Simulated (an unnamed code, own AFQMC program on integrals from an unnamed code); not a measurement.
# BNH4 (singlet): quantum Monte Carlo beside coupled cluster at scale of all distances = 1.752, 6-31G, part 2 of 2

unnamed code, Gaussian basis, and an in-house AFQMC program on its integrals; all values are calculated; 6-31G, frozen cores. Earlier steps stand in the parts before.

### 12 Free-projection AFQMC, CISD trial on RHF (settings varied)

It reads the integrals that the CCSD(T) run on this determinant wrote.

Launch:

```console
afqmc ham --method free --trial cisd --walkers 100 --time-step 0.08 --max-blocks 30 --target-error 0.00168 --factor-cut 0.0001 --seed 79 --times 0.0,0.16,0.4,0.8,1.2 --taylor-order 8
```

Output:

```text
orbitals 24  electrons 6 6  factors 119 of 386
reference energy -80.70885743 Eh
CCSD correlation -0.31947364 Eh in 19 cycles, weight of the determinant in the CISD state 0.6073
repeat  energy at the last time / Eh  error
    10  -81.053126  0.004768
    20  -81.050497  0.003294
    30  -81.048900  0.002389
time / (1/Eh)  energy / Eh  error  mean overlap
  0.00  -81.025302  0.001790  1.6370
  0.16  -81.030428  0.001682  1.6400
  0.40  -81.036084  0.001599  1.6415
  0.80  -81.043228  0.001944  1.6418
  1.20  -81.048900  0.002389  1.6662
energy -81.048900 +/- 0.002389 Eh
```

Energy -2205.4529 ± 0.0650 eV. Caveats: remainder of the start not in the error.

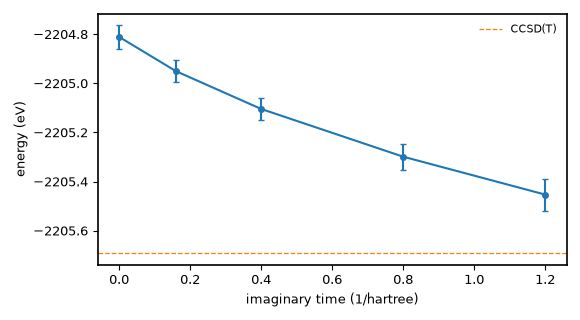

Energy against projection time, with error bars.

### 13 UHF

File in.yaml:

```yaml
crystal:
  periodic: [false, false, false]
  atoms:
    - {symbol: B, position_ang: [0.000000, 0.000000, 1.344056]}
    - {symbol: N, position_ang: [0.000000, 0.000000, -1.082411]}
    - {symbol: H, position_ang: [0.000000, 1.834176, 2.360943]}
    - {symbol: H, position_ang: [0.000000, -1.834176, 2.360943]}
    - {symbol: H, position_ang: [0.000000, 1.474047, -2.048217]}
    - {symbol: H, position_ang: [0.000000, -1.474047, -2.048217]}
basis:
  gaussian: {orbitals: 6-31G}
magnetization: {spin_polarized: true, initial_magnetization: 0}
hamiltonian: {xc: hf}
output: {orbitals: {seedname: orbitals}}
```

Launch:

```console
dft run in.yaml --threads 1 --pin off --events-out ev --progress --plain --max-ram 1382MiB
```

Output, shortened:

```text
Functional definition: HF
  name "HF"
  cite "Fock, Z. Phys. 61, 126 (1930) doi:10.1007/BF01340294"
  parent pbe
[...]
386 factors; integrals over basis functions are off by at most 2.2e-4 eV
[...]
mean field -2202.18976591 eV, -80.9289811994 hartree, gradient 5.7e-6 eV, S^2 3.001090; 6 other end points of the search recorded, 0 dependent functions left out
reference -2202.18976591 eV, -80.9289811994 hartree; 8, 8 occupied and 18, 18 virtual orbitals, 386 factors
Total energy: -2202.18976591 eV, -80.9289811994 hartree
```

Run time: 0.75 s. Hardware: 1 thread of Intel Xeon Platinum 8488C (Sapphire Rapids), shared host.

From the report: ⟨S²⟩ of the determinant 3.001 (pure singlet: 0.00). The determinant is far from a pure spin state, so its energy mixes those of several spin states (harmless only where they are near-degenerate, as at dissociation).

### 14 CCSD(T) on UHF

in.yaml, as its differences from that of step 13:

```diff
@@ -12,3 +12,2 @@
 magnetization: {spin_polarized: true, initial_magnetization: 0}
-hamiltonian: {xc: hf}
-output: {orbitals: {seedname: orbitals}}
+correlation: {method: ccsd_t, electrons: outside_noble_gas, hamiltonian_folder: ham}
```

The command is unchanged.

Output, shortened:

```text
Functional definition: HF
  name "HF"
  cite "Fock, Z. Phys. 61, 126 (1930) doi:10.1007/BF01340294"
  parent pbe
[...]
386 factors; integrals over basis functions are off by at most 2.2e-4 eV
[...]
mean field -2202.18976591 eV, -80.9289811994 hartree, gradient 5.7e-6 eV, S^2 3.001090; 19 other end points of the search recorded, 0 dependent functions left out
determinant -2202.18976591 eV, -80.9289811994 hartree, with singles and doubles -2206.38410933 eV, -81.0831204772 hartree
determinant -2201.98588325 eV, -80.9214886498 hartree, with singles and doubles -2206.19484179 eV, -81.0761650232 hartree
determinant -2201.06830862 eV, -80.8877684042 hartree, with singles and doubles -2204.29443211 eV, -81.0063262558 hartree
determinant -2200.35975843 eV, -80.8617296650 hartree, with singles and doubles -2204.41990937 eV, -81.0109374597 hartree
[...]
determinant -2201.78255621 eV, -80.9140165188 hartree, with singles and doubles -2206.28060895 eV, -81.0793169082 hartree
determinant -2198.92854677 eV, -80.8091336064 hartree, with singles and doubles -2206.40894143 eV, -81.0840330398 hartree
determinant -2198.92854677 eV, -80.8091336064 hartree, with singles and doubles -2206.46981760 eV, -81.0862701980 hartree
2 core orbitals not correlated: weight in the atoms' cores, before any rotation towards them, 1.000 or more for the frozen orbitals, at most 0.000 for the correlated occupied ones
reference -2202.18976591 eV, -80.9289811994 hartree; 6, 6 occupied and 18, 18 virtual orbitals, 386 factors
second order -2.05814153 eV of doubles, -0.00000000 eV of singles
cycle   1  -4.32317247 eV  change   -2.4e-6 eV  update   4.6e-6
perturbative correction -0.17169813 eV, -0.0063097900 hartree
WARN: the results are in doubt because among natural orbitals full CI differs from the method by -0.138 eV
Total energy: -2206.68463651 eV, -81.0941646472 hartree
In doubt: among natural orbitals full CI differs from the method by -0.138 eV
```

It took 4.1 s on 1 thread of Intel Xeon Platinum 8488C (Sapphire Rapids), shared host.

From the report: ⟨S²⟩ of the determinant 3.001 (pure singlet: 0.00); correlation -4.4949 eV; T1 0.102; largest double amplitude 0.13. The determinant is far from a pure spin state, so its energy mixes those of several spin states (harmless only where they are near-degenerate, as at dissociation). The program marks this result as in doubt; its last lines say why.

This run also writes the integrals to the folder ham.

### 15 CCSDT(Q) on UHF

in.yaml, as its differences from that of step 14:

```diff
@@ -12,2 +12,2 @@
 magnetization: {spin_polarized: true, initial_magnetization: 0}
-correlation: {method: ccsd_t, electrons: outside_noble_gas, hamiltonian_folder: ham}
+correlation: {method: ccsdt_q, electrons: outside_noble_gas}
```

The command is unchanged.

Output, shortened:

```text
Functional definition: HF
  name "HF"
  cite "Fock, Z. Phys. 61, 126 (1930) doi:10.1007/BF01340294"
  parent pbe
[...]
621 factors; integrals over basis functions are off by at most 6.5e-8 eV
[...]
mean field -2202.18985352 eV, -80.9289844189 hartree, gradient 5.6e-6 eV, S^2 3.001102; 19 other end points of the search recorded, 0 dependent functions left out
determinant -2202.18985352 eV, -80.9289844189 hartree, with singles and doubles -2206.38413390 eV, -81.0831213800 hartree
determinant -2201.98597493 eV, -80.9214920191 hartree, with singles and doubles -2206.19486039 eV, -81.0761657067 hartree
determinant -2201.06842690 eV, -80.8877727508 hartree, with singles and doubles -2204.29452098 eV, -81.0063295214 hartree
determinant -2200.35989337 eV, -80.8617346239 hartree, with singles and doubles -2204.41995795 eV, -81.0109392452 hartree
[...]
determinant -2201.78262810 eV, -80.9140191610 hartree, with singles and doubles -2206.28063057 eV, -81.0793177028 hartree
determinant -2198.92863916 eV, -80.8091370018 hartree, with singles and doubles -2206.40896041 eV, -81.0840337373 hartree
determinant -2198.92863916 eV, -80.8091370018 hartree, with singles and doubles -2206.46984365 eV, -81.0862711553 hartree
2 core orbitals not correlated: weight in the atoms' cores, before any rotation towards them, 1.000 or more for the frozen orbitals, at most 0.000 for the correlated occupied ones
reference -2202.18985352 eV, -80.9289844189 hartree; 6, 6 occupied and 18, 18 virtual orbitals, 621 factors
second order -2.05813194 eV of doubles, -0.00000000 eV of singles
cycle   1  -2.63135046 eV  change   -5.7e-1 eV  update   1.1e-1
[...]
cycle  56  -4.64134770 eV  change   -4.2e-7 eV  update   3.0e-7
perturbative correction -0.02771374 eV, -0.0010184612 hartree
WARN: the results are in doubt because among natural orbitals full CI differs from the method by -0.106 eV
Total energy: -2206.85891495 eV, -81.1005692618 hartree
In doubt: among natural orbitals full CI differs from the method by -0.106 eV
```

Wall time 12 s (1 thread of Intel Xeon Platinum 8488C (Sapphire Rapids), shared host).

From the report: ⟨S²⟩ of the determinant 3.001 (pure singlet: 0.00); correlation -4.6691 eV; T1 0.114; largest double amplitude 0.17. The determinant is far from a pure spin state, so its energy mixes those of several spin states (harmless only where they are near-degenerate, as at dissociation). Mind the lines of doubt at the end of the log.

### 16 Phaseless AFQMC, CISD trial on UHF

It reads the integrals that the CCSD(T) run on this determinant wrote.

Launch:

```console
afqmc ham --method phaseless --trial cisd --walkers 70 --populations 1 --least-time 40 --time-step 0.005 --steps-per-block 50 --equilibration-blocks 40 --max-blocks 300 --target-error 0.00084 --factor-cut 1e-05 --start spin_pure --seed 9514 --release-times 0.24,0.51,0.99,1.62,2.4 --release-step 0.03 --release-every 4 --taylor-order 6
```

Output:

```text
orbitals 24  electrons 6 6  factors 141 of 386
reference energy -80.92898120 Eh
CCSD correlation -0.15887355 Eh in 25 cycles, weight of the determinant in the CISD state 0.5711
energy of the start -81.007290 Eh
 block  time / (1/Eh)  mean weight  energy / Eh
     1     0.250  1.0016  -81.030367
     2     0.500  1.0005  -81.047067
     3     0.750  0.9997  -81.057600
     4     1.000  1.0000  -81.066837
     5     1.250  1.0006  -81.078986
     6     1.500  0.9999  -81.086183
     7     1.750  1.0019  -81.089571
     8     2.000  1.0011  -81.086840
     9     2.250  0.9997  -81.077445
    10     2.500  1.0005  -81.084965
    17     4.250  1.0020  -81.087914
    25     6.250  1.0026  -81.097330
    33     8.250  1.0003  -81.095595
    41    10.250  0.9982  -81.107945
    49    12.250  0.9999  -81.091473
    57    14.250  0.9985  -81.109875
    65    16.250  0.9994  -81.098956
    73    18.250  0.9995  -81.102585
    81    20.250  0.9999  -81.091651
    89    22.250  1.0009  -81.113218
    97    24.250  1.0005  -81.095862
   105    26.250  1.0028  -81.094307
   113    28.250  1.0002  -81.105603
   121    30.250  1.0013  -81.095230
   129    32.250  0.9994  -81.082215
   137    34.250  1.0011  -81.091567
   145    36.250  1.0011  -81.093153
   153    38.250  1.0021  -81.107054
   161    40.250  0.9992  -81.098112
   169    42.250  1.0006  -81.111024
   177    44.250  1.0023  -81.097676
   185    46.250  0.9985  -81.096988
   193    48.250  0.9989  -81.097490
   201    50.250  1.0028  -81.073079
   209    52.250  1.0008  -81.105725
   217    54.250  1.0006  -81.103887
   225    56.250  1.0003  -81.092774
   233    58.250  0.9994  -81.094102
   241    60.250  1.0017  -81.082860
   249    62.250  1.0007  -81.090655
   257    64.250  0.9995  -81.096119
   265    66.250  1.0006  -81.095368
   273    68.250  0.9994  -81.109352
   281    70.250  0.9993  -81.099437
   289    72.250  1.0000  -81.078191
   297    74.250  1.0008  -81.080838
   305    76.250  1.0017  -81.086559
   313    78.250  1.0001  -81.090005
   321    80.250  0.9989  -81.092384
   329    82.250  0.9982  -81.089789
   337    84.250  1.0009  -81.114624
blocks merged  error / Eh  count
     1  0.000535  300
     2  0.000662  150
     4  0.000817  75
     8  0.001036  37
    16  0.001155  18
    32  0.001328  9
released: time / (1/Eh)  energy / Eh  error  mean overlap
  0.24  -81.095488  0.001246  1.0122
  0.51  -81.096638  0.001031  1.0224
  0.99  -81.099955  0.001377  1.0124
  1.62  -81.100086  0.002080  1.0282
  2.40  -81.101683  0.001953  1.0360
energy -81.095575 +/- 0.001155 Eh
```

Energy -2206.7230 ± 0.0314 eV. Caveats: constraint bias not in the error; large difference.

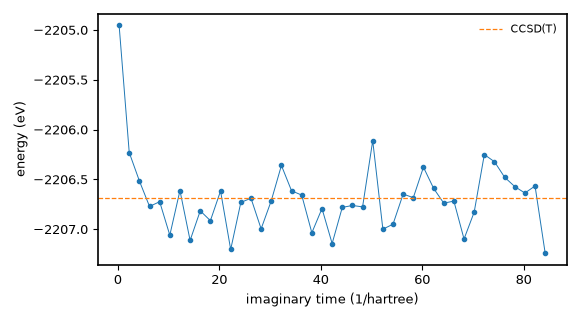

Block energies along the walk.

### 17 Phaseless AFQMC, single-determinant trial on UHF

It reads the integrals that the CCSD(T) run on this determinant wrote.

Launch:

```console
afqmc ham --method phaseless --trial hf --walkers 140 --populations 1 --least-time 40 --time-step 0.005 --steps-per-block 20 --equilibration-blocks 160 --max-blocks 600 --target-error 0.00252 --factor-cut 1e-05 --start spin_pure --seed 7853 --taylor-order 6
```

Output:

```text
orbitals 24  electrons 6 6  factors 141 of 386
reference energy -80.92898120 Eh
CCSD correlation -0.15887355 Eh in 25 cycles, weight of the determinant in the CISD state 0.5711
energy of the start -80.967552 Eh
 block  time / (1/Eh)  mean weight  energy / Eh
     1     0.100  1.0012  -80.989455
     2     0.200  1.0004  -81.008917
     3     0.300  1.0011  -81.020639
     4     0.400  0.9995  -81.036363
     5     0.500  1.0004  -81.051245
     6     0.600  1.0011  -81.059964
     7     0.700  1.0002  -81.067901
     8     0.800  1.0010  -81.083405
     9     0.900  0.9997  -81.083508
    10     1.000  1.0004  -81.093288
    15     1.500  1.0014  -81.125300
    29     2.900  1.0003  -81.115270
    43     4.300  1.0017  -81.095925
    57     5.700  0.9988  -81.107640
    71     7.100  1.0011  -81.091397
    85     8.500  1.0005  -81.109842
    99     9.900  0.9988  -81.094030
   113    11.300  0.9993  -81.096210
   127    12.700  0.9993  -81.080896
   141    14.100  1.0008  -81.104519
   155    15.500  0.9990  -81.107536
   169    16.900  0.9999  -81.095537
   183    18.300  1.0006  -81.089778
   197    19.700  1.0002  -81.102038
   211    21.100  0.9992  -81.092844
   225    22.500  1.0000  -81.121609
   239    23.900  1.0002  -81.097576
   253    25.300  1.0008  -81.106742
   267    26.700  1.0012  -81.105008
   281    28.100  0.9992  -81.102756
   295    29.500  1.0001  -81.111491
   309    30.900  1.0004  -81.105616
   323    32.300  1.0009  -81.089712
   337    33.700  1.0004  -81.101090
   351    35.100  1.0010  -81.105307
   365    36.500  0.9998  -81.102379
   379    37.900  0.9990  -81.094489
   393    39.300  0.9966  -81.103026
   407    40.700  1.0015  -81.088245
   421    42.100  0.9995  -81.103561
   435    43.500  0.9994  -81.075452
   449    44.900  0.9997  -81.090064
   463    46.300  0.9990  -81.099111
   477    47.700  0.9990  -81.104500
   491    49.100  1.0018  -81.092720
   505    50.500  0.9996  -81.113537
   519    51.900  1.0000  -81.090226
   533    53.300  0.9986  -81.092842
   547    54.700  1.0011  -81.084343
blocks merged  error / Eh  count
     1  0.000594  400
     2  0.000801  200
     4  0.001066  100
     8  0.001349  50
    16  0.001750  25
    32  0.002441  12
energy -81.099707 +/- 0.001750 Eh
```

Energy -2206.8354 ± 0.0476 eV. The run doesn't count as converged. Caveats: constraint bias not in the error; error not settled; large difference. The error still grows with block length (0.0367 to 0.0664 eV), so the bar may be too small.

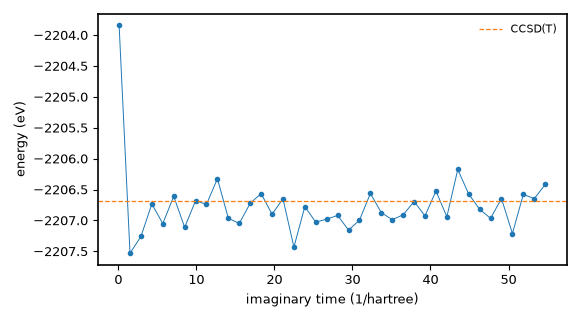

Block energies along the walk.

### 18 Free-projection AFQMC, CISD trial on UHF (settings varied)

It reads the integrals that the CCSD(T) run on this determinant wrote.

Launch:

```console
afqmc ham --method free --trial cisd --walkers 100 --time-step 0.08 --max-blocks 30 --target-error 0.00168 --factor-cut 0.0001 --seed 79 --times 0.0,0.16,0.4,0.8,1.2 --taylor-order 8
```

Output:

```text
orbitals 24  electrons 6 6  factors 119 of 386
reference energy -80.92898120 Eh
CCSD correlation -0.15888281 Eh in 25 cycles, weight of the determinant in the CISD state 0.5711
repeat  energy at the last time / Eh  error
    10  -81.094478  0.001882
    20  -81.095377  0.001476
    30  -81.094282  0.001089
time / (1/Eh)  energy / Eh  error  mean overlap
  0.00  -81.088435  0.000780  1.7525
  0.16  -81.090250  0.000690  1.7518
  0.40  -81.091626  0.000752  1.7509
  0.80  -81.092537  0.000944  1.7679
  1.20  -81.094282  0.001089  1.7712
energy -81.094282 +/- 0.001089 Eh
```

Energy -2206.6878 ± 0.0296 eV. Caveats: remainder of the start not in the error; start is not spin pure; large difference.

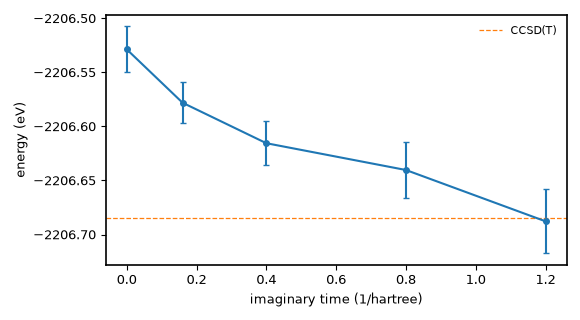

Energy against projection time, with error bars.

### 19 AFQMC on the ladder

On the RHF determinant, counted from CCSDT(Q) (a yardstick, not exact):

```tsv
level	energy (eV)	from CCSDT(Q) (meV)	statistical error (meV)
HF	-2196.1999	+10425.3	
MP2	-2202.9602	+3665.0	
CCSD	-2204.8930	+1732.1	
CCSD(T)	-2205.6920	+933.2	
CCSDT(Q)	-2206.6252	0.0	
Phaseless AFQMC, CISD trial, step 0.005, 70 walkers	-2205.4075	+1217.6	55.3
Phaseless AFQMC, single-determinant trial, step 0.005, 140 walkers	-2205.3594	+1265.8	124.1
Free-projection AFQMC, CISD trial, step 0.08, 100 walkers	-2205.4529	+1172.2	65.0
```

On the UHF determinant, counted from CCSDT(Q) (a yardstick, not exact):

```tsv
level	energy (eV)	from CCSDT(Q) (meV)	statistical error (meV)
HF	-2202.1898	+4669.1	
MP2	-2204.2479	+2611.0	
CCSD	-2206.5129	+346.0	
CCSD(T)	-2206.6846	+174.3	
CCSDT(Q)	-2206.8589	0.0	
Phaseless AFQMC, CISD trial, step 0.005, 70 walkers	-2206.7230	+135.9	31.4
Free-projection AFQMC, CISD trial, step 0.08, 100 walkers	-2206.6878	+171.1	29.6
```

The functionals' totals stand on their own zeros and serve differences with other points: PBE -2212.419 eV; r2SCAN -2213.897 eV; PBE0 -2211.946 eV; B3LYP -2215.455 eV; wB97M-V -2213.097 eV; B2PLYP -2211.394 eV.

### 20 Summary of results

The summary covers parts 1 to 2.

| quantity | value |
| --- | --- |
| CCSD(T) on RHF from CCSDT(Q) | +933.2 meV |
| Phaseless AFQMC, CISD trial on RHF from CCSDT(Q) | +1217.6 ± 55.3 meV |
| Phaseless AFQMC, single-determinant trial on RHF from CCSDT(Q) | +1265.8 ± 124.1 meV |
| CCSD(T) on UHF from CCSDT(Q) | +174.3 meV |
| Phaseless AFQMC, CISD trial on UHF from CCSDT(Q) | +135.9 ± 31.4 meV |

What this shows: On RHF the phaseless walk with the CISD trial lies +1217.6 meV from CCSDT(Q), 22 times its error bar. On UHF the phaseless walk with the CISD trial lies +135.9 meV from CCSDT(Q), 4 times its error bar. Error bars are statistical and leave out the constraint, the time step and what remains of the start.
